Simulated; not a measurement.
# Electron bands of CdBr₂ by LDA and r²SCAN

CdBr₂ (space group R3̄m, No. 166); a = 3.913 Å and c = 18.347 Å. The same cell and path were run with LDA and r²SCAN. Each set has its zero at its own valence-band top.

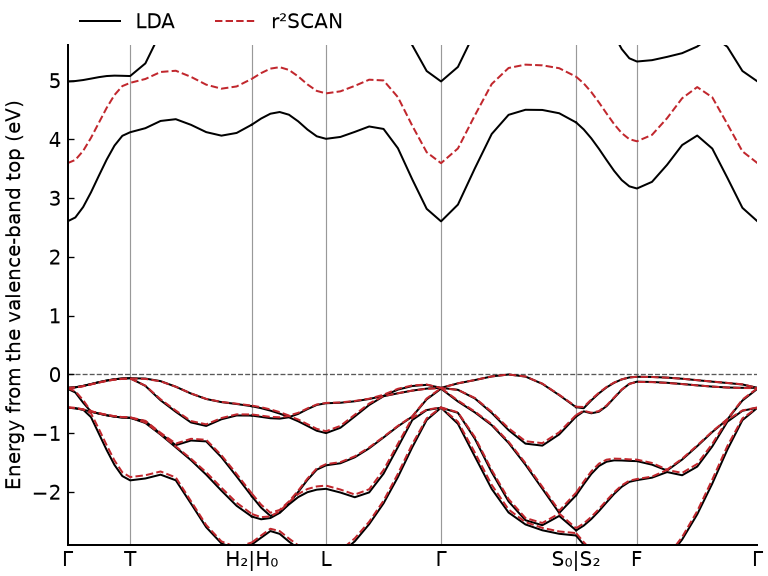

| functional | gap on the path (eV) | smallest vertical gap (eV) | valence top | conduction bottom |
| --- | --- | --- | --- | --- |
| LDA | 2.60 | 2.83 | between S₀ and Γ (about 50 % of the way from S₀) | Γ |
| r²SCAN | 3.59 | 3.82 | between S₀ and Γ (about 50 % of the way from S₀) | Γ |

r²SCAN gives the widest gap on this path, 3.59 eV, and LDA the narrowest, 2.60 eV: 0.99 eV apart. Both band edges stay at the same points. Spin–orbit coupling isn't included.

Values given without a source come from calculations.

What the underlying runs cost (CdBr2, 3 atoms, k-mesh 9×9×9), all on 2 threads of Intel Xeon Platinum 8488C (Sapphire Rapids), shared host:

| run | level | cutoff | dense mesh | wall time |
| --- | --- | --- | --- | --- |
| cell relaxation | LDA | 420 eV | – | 16 s |
| SCF, dense-mesh levels and bands, from a saved state | LDA | 420 eV | 15×15×15 | 10 s |
| SCF | r2SCAN | 500 eV | – | 6.3 s |
| SCF, dense-mesh levels and bands, from a saved state | r2SCAN | 500 eV | 15×15×15 | 21 s |
